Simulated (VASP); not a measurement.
# Bands of CdF₂ along high-symmetry lines, by element

CdF₂ (space group Fm3̄m, No. 225), a = 5.315 Å. An LDA calculation by VASP (a plane-wave cutoff of 460 eV and 8 × 8 × 8 k-points). The size of the dots shows how much of each state lies on each element, as shares of the weight projected on atoms.

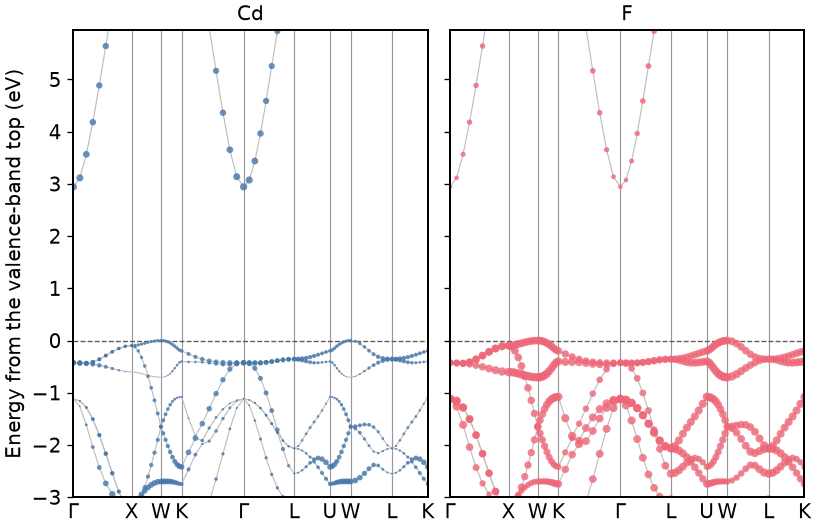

At the valence-band top, at W, 85 % of the weight lies on F and 15 % on Cd. At the conduction-band bottom, at Γ, 73 % of the weight lies on Cd and 27 % on F. Along this path the valence-band top lies at W and the conduction-band bottom at Γ. That makes an indirect gap of 2.94 eV. Vertical transitions start at 3.37 eV, at Γ. LDA as a rule gives too small a gap, so the measured one is probably larger. Spin–orbit coupling isn't included.

Cost of the run (VASP, SCF and bands, LDA, CdF2, 3 atoms, k-mesh 8×8×8, cutoff 460 eV): 8.2 s of wall time on 4 MPI ranks of Intel Xeon 6975P-C (Granite Rapids), shared host.
